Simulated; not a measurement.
Consider SrSn2N2 (model structure).

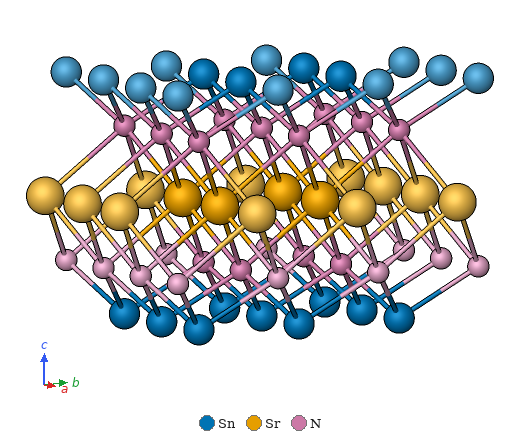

The structure (tin blue, strontium orange, nitrogen pink). 2×2×1 cells are drawn. Some periodic images of atoms are drawn too.

The cell holds 5 atoms: 2 Sn, 1 Sr and 2 N. Cell: a = 3.472 Å, b = 3.472 Å, c = 35.182 Å, α = 90.0°, β = 90.0°, γ = 120.0°. All Pb replaced by Sn in a single layer of SrPb2N2. Vacuum lies along c.

```xyz
5
Lattice="3.4720 0.0000 0.0000 -1.7360 3.0069 0.0000 0.0000 0.0000 35.1821" Properties=species:S:1:pos:R:3
Sn    0.0000    0.0000    7.9851
Sn    0.0000    2.0046   13.8222
Sr    1.7360    1.0023   10.9037
N     0.0000    0.0000   12.5878
N     0.0000    2.0046    9.2195
```

Computed with an electronic-structure code: DFT, PBE, plane-wave PAW, default files, with spin-orbit coupling, independent-particle optical response without local fields. Run with response mesh 12×12×1, line width 0.15 eV, cutoff 420 eV, fixed occupations, spin orbit on, geometry relaxed. Values taken over the cell's volume include its vacuum. Excitons and phonon-assisted transitions are missing, and so are local fields; PBE gaps are as a rule too small, which pulls the onset down and the polarisability up.

Predict the Im polarisability per area against photon energy.

Light drives vertical transitions, so the absorption sets in only above the least direct gap, 1.78 eV, apart from the broadening. Distinct peaks of the Im polarisability per area, E ∥ x or y stand at 2.80 and 4.15 eV; the one at 2.8 eV is strongest. It passes 3 % of its top at 1.75 eV.

The Im polarisability per area, E ∥ x or y has structure finer than the step of the table below, so its rows give means over 1 eV, whole bins alone (the curve runs from 0 to 15 eV). Peaks (eV: height): 2.8: 18.2, 4.2: 14.2.

The Im polarisability per area, E ∥ x or y by photon energy; means over each step:

| photon energy (eV) | Im polarisability per area, E ∥ x or y (Å) |
| --- | --- |
| 1 | 4.1e-4 |
| 2 | 2.07 |
| 3 | 11.0 |
| 4 | 10.6 |
| 5 | 8.08 |
| 6 | 4.30 |
| 7 | 4.00 |
| 8 | 2.14 |
| 9 | 1.77 |
| 10 | 0.957 |
| 11 | 0.749 |
| 12 | 0.704 |
| 13 | 0.503 |
| 14 | 0.516 |

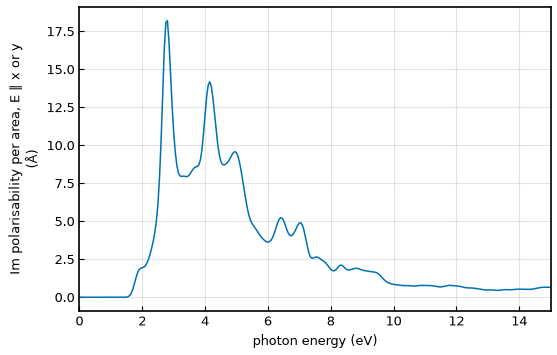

Im polarisability per area, E ∥ x or y against photon energy.

The run (SCF and optical response, PBE, spin-orbit, SrSn2N2, 5 atoms, k-mesh 9×9×1, cutoff 420 eV, dense mesh 12×12×1) took 4.2 min on 4 threads of Intel Xeon 6975P-C (Granite Rapids), shared host.

[Logs are printed without paths, hosts, clocks, repeated set-up lines and the standing remarks that a program may print on its own settings, such as how far it seeks lower states.]

[Hosts, paths, dates, database ids (printed as entryN), source tags and the programs' standing remarks are cut or masked in the printed files.]
